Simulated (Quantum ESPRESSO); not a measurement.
# Ba2FeReO6: which magnetic order is lowest, part 2 of 3

Wanted: the moments of Ba2FeReO6 and the energy of each order that was tried.

Quantum ESPRESSO 7.5; PBE with U = 4.5 eV on Fe d and U = 1.5 eV on Re d (ortho-atomic projectors); plane waves with GBRV 1.5 PBE potentials, no spin-orbit coupling.

So far, absolute magnetization (μB): step 2 (run 1 (ferro ++)) 5.24.

### Step 3. Run 2, typed as ferri +−

The input, pw.in:

```
&CONTROL
  calculation = 'scf'
  prefix = 'pwscf'
  outdir = './tmp'
  pseudo_dir = './pseudo'
  disk_io = 'nowf'
/
&SYSTEM
  ibrav = 0
  celldm(1) = 8
  nat = 10
  ntyp = 4
  ecutwfc = 40
  ecutrho = 280
  nbnd = 58
  occupations = 'smearing'
  smearing = 'fd'
  degauss = 0.00367493
  nspin = 2
  starting_magnetization(1) = 0
  starting_magnetization(2) = 0.25
  starting_magnetization(3) = -0.1333
  starting_magnetization(4) = 0
/
&ELECTRONS
  conv_thr = 2d-08
  electron_maxstep = 150
  mixing_beta = 0.3
/
ATOMIC_SPECIES
Ba    137.3270 ba_pbe_v1.uspp.F.UPF
Fe     55.8450 fe_pbe_v1.5.uspp.F.UPF
Re    186.2070 re_pbe_v1.2.uspp.F.UPF
O      15.9990 o_pbe_v1.2.uspp.F.UPF
CELL_PARAMETERS alat
   0.0000000000000    0.9636826395402    0.9636826395402
   0.9636826395402    0.0000000000000    0.9636826395402
   0.9636826395402    0.9636826395402    0.0000000000000
ATOMIC_POSITIONS crystal
Ba      0.2500000000    0.2500000000    0.2500000000
Ba      0.7500000000    0.7500000000    0.7500000000
Fe      0.0000000000    0.0000000000    0.0000000000
Re      0.5000000000    0.5000000000    0.5000000000
O       0.7431390000    0.2568610000    0.7431390000
O       0.2568610000    0.7431390000    0.2568610000
O       0.2568610000    0.7431390000    0.7431390000
O       0.2568610000    0.2568610000    0.7431390000
O       0.7431390000    0.2568610000    0.2568610000
O       0.7431390000    0.7431390000    0.2568610000
K_POINTS automatic
6 6 6 0 0 0
HUBBARD {ortho-atomic}
U Fe-3d 4.5000
U Re-5d 1.5000
```

Run with:

```sh
> OMP_NUM_THREADS=1 mpirun -n 4 pw.x -nk 4 -in pw.in > pw.out
```

The program printed:

```text
[banner, memory and clock lines left out]
Program PWSCF v.7.5 starts

     Message from routine setup:
     using ibrav=0 with symmetry is DISCOURAGED, use correct ibrav instead

     bravais-lattice index     =            0
     lattice parameter (alat)  =       8.0000  a.u.
     unit-cell volume          =     916.4358 (a.u.)^3
     number of atoms/cell      =           10
     number of atomic types    =            4
     number of electrons       =        87.00
     number of Kohn-Sham states=           58
     kinetic-energy cutoff     =      40.0000  Ry
     charge density cutoff     =     280.0000  Ry
     scf convergence threshold =      2.0E-08
     mixing beta               =       0.3000
     number of iterations used =            8  plain     mixing
     Exchange-correlation= SLA  PW   PBE  PBE
                           (   1   4   3   4   0   0   0)
     Hubbard projectors: ortho-atomic
     Hubbard parameters of DFT+U (Dudarev formulation) in eV:
     U(Fe-3d) =  4.5000
     U(Re-5d) =  1.5000

     Internal variables: lda_plus_u =T, lda_plus_u_kind = 0

     Internal variables: orbital_resolved =F, hub_pot_fix =F, apply_U = F

     celldm(1)=   8.000000  celldm(2)=   0.000000  celldm(3)=   0.000000
     celldm(4)=   0.000000  celldm(5)=   0.000000  celldm(6)=   0.000000

     crystal axes: (cart. coord. in units of alat)
               a(1) = (   0.000000   0.963683   0.963683 )
               a(2) = (   0.963683   0.000000   0.963683 )
               a(3) = (   0.963683   0.963683   0.000000 )

     reciprocal axes: (cart. coord. in units 2 pi/alat)
               b(1) = ( -0.518843  0.518843  0.518843 )
               b(2) = (  0.518843 -0.518843  0.518843 )
               b(3) = (  0.518843  0.518843 -0.518843 )

     PseudoPot. # 1 for Ba read from file:
     ba_pbe_v1.uspp.F.UPF
     Pseudo is Ultrasoft + core correction, Zval = 10.0

     PseudoPot. # 2 for Fe read from file:
     fe_pbe_v1.5.uspp.F.UPF
     Pseudo is Ultrasoft + core correction, Zval = 16.0

     PseudoPot. # 3 for Re read from file:
     re_pbe_v1.2.uspp.F.UPF
     Pseudo is Ultrasoft + core correction, Zval = 15.0

     PseudoPot. # 4 for O  read from file:
     o_pbe_v1.2.uspp.F.UPF
     Pseudo is Ultrasoft + core correction, Zval =  6.0

     atomic species   valence    mass     pseudopotential
     Ba               10.00   137.32700     Ba( 1.00)
     Fe               16.00    55.84500     Fe( 1.00)
     Re               15.00   186.20700     Re( 1.00)
     O                 6.00    15.99900     O ( 1.00)

     Starting magnetic structure
     atomic species   magnetization
     Ba              0.000
     Fe              0.250
     Re             -0.133
     O               0.000

     48 Sym. Ops., with inversion, found

   Cartesian axes

     site n.     atom                  positions (alat units)
         1        Ba     tau(   1) = (   0.4818413   0.4818413   0.4818413  )
         2        Ba     tau(   2) = (   1.4455240   1.4455240   1.4455240  )
         3        Fe     tau(   3) = (   0.0000000   0.0000000   0.0000000  )
         4        Re     tau(   4) = (   0.9636826   0.9636826   0.9636826  )
         5        O      tau(   5) = (   0.9636826   1.4323003   0.9636826  )
         6        O      tau(   6) = (   0.9636826   0.4950650   0.9636826  )
         7        O      tau(   7) = (   1.4323003   0.9636826   0.9636826  )
         8        O      tau(   8) = (   0.9636826   0.9636826   0.4950650  )
         9        O      tau(   9) = (   0.4950650   0.9636826   0.9636826  )
        10        O      tau(  10) = (   0.9636826   0.9636826   1.4323003  )

     number of k points=    16  Fermi-Dirac smearing, width (Ry)=  0.0037
                       cart. coord. in units 2pi/alat
        k(    1) = (   0.0000000   0.0000000   0.0000000), wk =   0.0046296
        k(    2) = (   0.0864738   0.0864738  -0.0864738), wk =   0.0370370
        k(    3) = (   0.1729477   0.1729477  -0.1729477), wk =   0.0370370
        k(    4) = (  -0.2594215  -0.2594215   0.2594215), wk =   0.0185185
        k(    5) = (   0.1729477  -0.0000000   0.0000000), wk =   0.0277778
        [... 11 further k-points ...]

     Dense  grid:    72377 G-vectors     FFT dimensions: (  60,  60,  60)

     Smooth grid:    31139 G-vectors     FFT dimensions: (  45,  45,  45)

     Check: negative core charge=   -0.000011
     Generating pointlists ...
     new r_m :   0.2811 (alat units)  2.2491 (a.u.) for type    1
     new r_m :   0.2042 (alat units)  1.6337 (a.u.) for type    2
     new r_m :   0.1933 (alat units)  1.5464 (a.u.) for type    3
     new r_m :   0.1933 (alat units)  1.5464 (a.u.) for type    4

     Initial potential from superposition of free atoms

     starting charge      85.4699, renormalised to      87.0000

     negative rho (up, down):  1.524E-01 1.700E-01

     STARTING HUBBARD OCCUPATIONS:

     =================== HUBBARD OCCUPATIONS ===================
     ------------------------ ATOM    3 ------------------------
     Tr[ns(  3)] (up, down, total) =   5.00000  0.00000  5.00000
     Atomic magnetic moment for atom   3 =   5.00000
     [... lines left out ...]
     ------------------------ ATOM    4 ------------------------
     Tr[ns(  4)] (up, down, total) =   0.00000  4.50000  4.50000
     Atomic magnetic moment for atom   4 =  -4.50000
     [... lines left out ...]
     Number of occupied Hubbard levels =    9.5000

     Atomic wfc used for Hubbard projectors are orthogonalized

     Starting wfcs are   76 randomized atomic wfcs

     Self-consistent Calculation

     iteration #  1     ecut=    40.00 Ry     beta= 0.30
     Davidson diagonalization with overlap
     ethr =  1.00E-02,  avg # of iterations =  2.0

     =================== HUBBARD OCCUPATIONS ===================
     ------------------------ ATOM    3 ------------------------
     Tr[ns(  3)] (up, down, total) =   4.97369  1.97222  6.94591
     Atomic magnetic moment for atom   3 =   3.00146
     [... lines left out ...]
     ------------------------ ATOM    4 ------------------------
     Tr[ns(  4)] (up, down, total) =   0.83718  1.31985  2.15703
     Atomic magnetic moment for atom   4 =  -0.48267
     [... lines left out ...]
     Number of occupied Hubbard levels =    9.1029

     negative rho (up, down):  1.597E-01 1.709E-01

     total energy              =    -774.28902572 Ry
     estimated scf accuracy    <       5.24041837 Ry

     total magnetization       =     3.00 Bohr mag/cell
     absolute magnetization    =     3.97 Bohr mag/cell

     iteration #  2     ecut=    40.00 Ry     beta= 0.30
     Davidson diagonalization with overlap
     ethr =  6.02E-03,  avg # of iterations =  2.8

     negative rho (up, down):  1.572E-01 1.659E-01

     total energy              =    -773.93309295 Ry
     estimated scf accuracy    <      14.30512288 Ry

     total magnetization       =     1.00 Bohr mag/cell
     absolute magnetization    =     3.82 Bohr mag/cell

     [... further iterations left out ...]

     iteration # 16     ecut=    40.00 Ry     beta= 0.30
     Davidson diagonalization with overlap
     ethr =  8.75E-09,  avg # of iterations =  1.8

     negative rho (up, down):  1.695E-01 1.458E-01

     total energy              =    -775.77820263 Ry
     estimated scf accuracy    <       0.00000034 Ry

     total magnetization       =     3.00 Bohr mag/cell
     absolute magnetization    =     5.88 Bohr mag/cell

     iteration # 17     ecut=    40.00 Ry     beta= 0.30
     Davidson diagonalization with overlap
     ethr =  3.91E-10,  avg # of iterations =  2.5

     negative rho (up, down):  1.695E-01 1.458E-01

     Magnetic moment per site  (integrated on atomic sphere of radius R)
     atom   1 (R=0.281)  charge=  6.9797  magn= -0.0084
     atom   2 (R=0.281)  charge=  6.9797  magn= -0.0084
     atom   3 (R=0.204)  charge= 13.2180  magn=  3.8887
     atom   4 (R=0.193)  charge=  9.5403  magn= -0.7702
     atom   5 (R=0.193)  charge=  5.4478  magn=  0.0444
     atom   6 (R=0.193)  charge=  5.4478  magn=  0.0444
     atom   7 (R=0.193)  charge=  5.4478  magn=  0.0444
     atom   8 (R=0.193)  charge=  5.4478  magn=  0.0444
     atom   9 (R=0.193)  charge=  5.4478  magn=  0.0444
     atom  10 (R=0.193)  charge=  5.4478  magn=  0.0444

     End of self-consistent calculation

     =================== HUBBARD OCCUPATIONS ===================
     ------------------------ ATOM    3 ------------------------
     Tr[ns(  3)] (up, down, total) =   4.96899  0.85058  5.81957
     Atomic magnetic moment for atom   3 =   4.11841
     [... lines left out ...]
     ------------------------ ATOM    4 ------------------------
     Tr[ns(  4)] (up, down, total) =   1.71616  3.04135  4.75752
     Atomic magnetic moment for atom   4 =  -1.32519
     [... lines left out ...]
     Number of occupied Hubbard levels =   10.5771

     [... lines left out ...]
     the Fermi energy is    12.4047 ev

!    total energy              =    -775.77820269 Ry
     estimated scf accuracy    <       0.00000001 Ry
     smearing contrib. (-TS)   =      -0.00159520 Ry
     internal energy E=F+TS    =    -775.77660749 Ry

     The total energy is F=E-TS. E is the sum of the following terms:
     one-electron contribution =    -298.50093357 Ry
     hartree contribution      =     198.94641587 Ry
     xc contribution           =    -181.28426136 Ry
     ewald contribution        =    -495.17863053 Ry
     Hubbard energy            =       0.24080209 Ry

     total magnetization       =     3.00 Bohr mag/cell
     absolute magnetization    =     5.88 Bohr mag/cell

     convergence has been achieved in  17 iterations
```

Wall time 53 s (4 MPI ranks of Intel Xeon 6975P-C (Granite Rapids), shared host); peak memory 1.4 GiB; 3.5 min of CPU time.

Spin moment in the atom's sphere by atom:

```csv
atom,spin moment in the atom's sphere (μB)
Ba1,-0.01
Ba2,-0.01
Fe3,3.89
Re4,-0.77
O5,0.04
O6,0.04
O7,0.04
O8,0.04
O9,0.04
O10,0.04
```

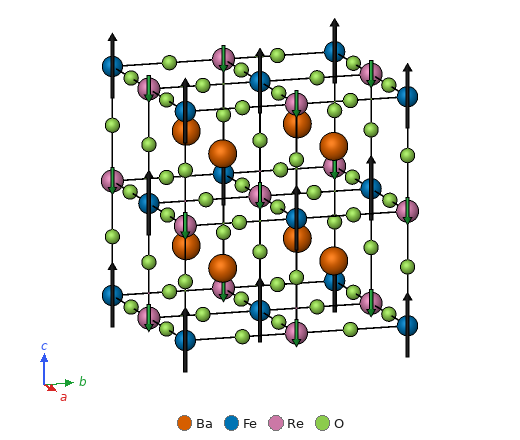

Spin moment in the atom's sphere as arrows, the longest 3.89 μB. Up and down stand for the sign. Arrows give size and sign along the axis of quantisation, drawn up and down the page. Each arrow also spans its atom, so small moments look longer than they are. The two directions have two colours. Some periodic images of atoms are drawn too.

Read from the output:

- smearing term TS: 0.02170 eV
- magnetization: 3 μB
- absolute magnetization: 5.878 μB
- final state: ferrimagnetic

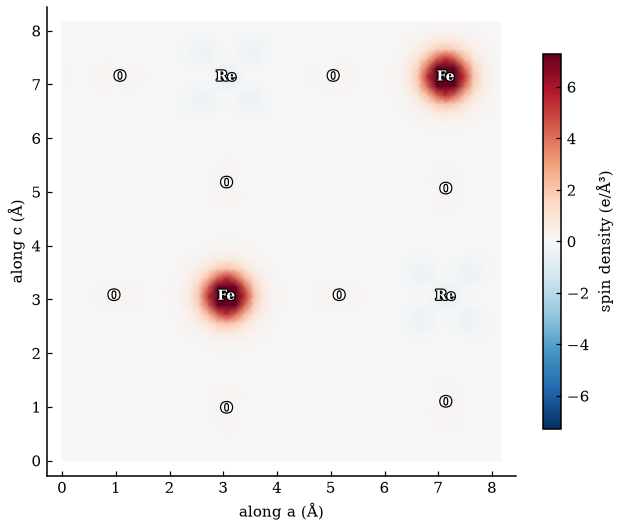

Spin density in the ac plane of the conventional cell at fractional y = 0.000, with atoms of Fe and Re and O within 0.2 Å of it. The map starts off the cell's origin, so that atoms lie inside it.

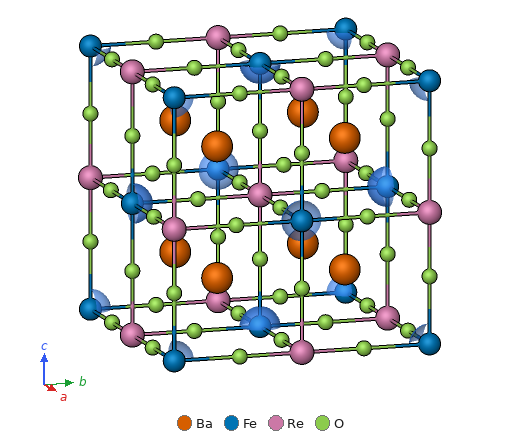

Surface of spin density = 1 e/Å³, which holds about 50 % of the integral of its size.

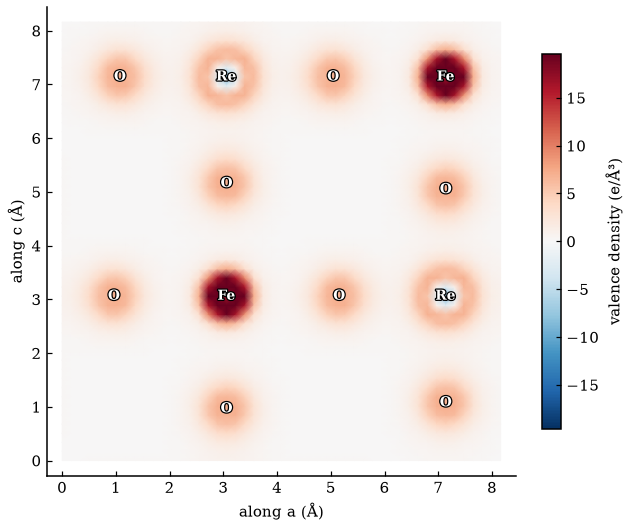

Valence density in the ac plane of the conventional cell at fractional y = 0.000, with atoms of Fe and Re and O within 0.2 Å of it. It is the smooth field of the valence electrons, not physical close to the nuclei. The map starts off the cell's origin, so that atoms lie inside it.

### Step 4. Run 3 (no spin polarisation)

pw.in, as its differences from that of step 3:

```diff
@@ -14,3 +14,3 @@
   ecutrho = 280
-  nbnd = 58
+  nbnd = 57
   occupations = 'smearing'
@@ -18,7 +18,2 @@
   degauss = 0.00367493
-  nspin = 2
-  starting_magnetization(1) = 0
-  starting_magnetization(2) = 0.25
-  starting_magnetization(3) = -0.1333
-  starting_magnetization(4) = 0
 /
```

The program printed:

```text
     [... lines left out ...]
Program PWSCF v.7.5 starts
     [... lines left out ...]
     number of atoms/cell      =           10
     [... lines left out ...]
     number of electrons       =        87.00
     number of Kohn-Sham states=           57
     kinetic-energy cutoff     =      40.0000  Ry
     charge density cutoff     =     280.0000  Ry
     scf convergence threshold =      2.0E-08
     [... lines left out ...]
     48 Sym. Ops., with inversion, found
     [... lines left out ...]
     number of k points=    16  Fermi-Dirac smearing, width (Ry)=  0.0037
     [... lines left out ...]
     iteration # 14     ecut=    40.00 Ry     beta= 0.30
     [... lines left out ...]
     Tr[ns(  3)] =   6.29001
     [... lines left out ...]
     Tr[ns(  4)] =   4.72191
     [... lines left out ...]
     the Fermi energy is    12.4674 ev
!    total energy              =    -775.63430440 Ry
     estimated scf accuracy    <          3.0E-09 Ry
     smearing contrib. (-TS)   =      -0.00559079 Ry
     [... lines left out ...]
     convergence has been achieved in  14 iterations
```

The job ended after 27 s (4 MPI ranks; peak memory 1.2 GiB; 1.8 min of CPU time).

Read from the output:

| Item | Value |
| --- | --- |
| smearing term TS | 0.07607 eV |
| final state | non-magnetic (no spin polarisation) |

[end of part 2 of 3]

[Logs and program files are shortened in this print: banners, set-up blocks, solver, clock and traceback lines can be left out without a mark of their own.]

[Logs are printed without paths, hosts, clocks, repeated set-up lines and the standing remarks that a program may print on its own settings, such as how far it seeks lower states.]

[Hosts, paths, dates, database ids (printed as entryN), source tags and the programs' standing remarks are cut or masked in the printed files.]

[Where a cell is said to come from a database of computed structures, the database is the Materials Project.]
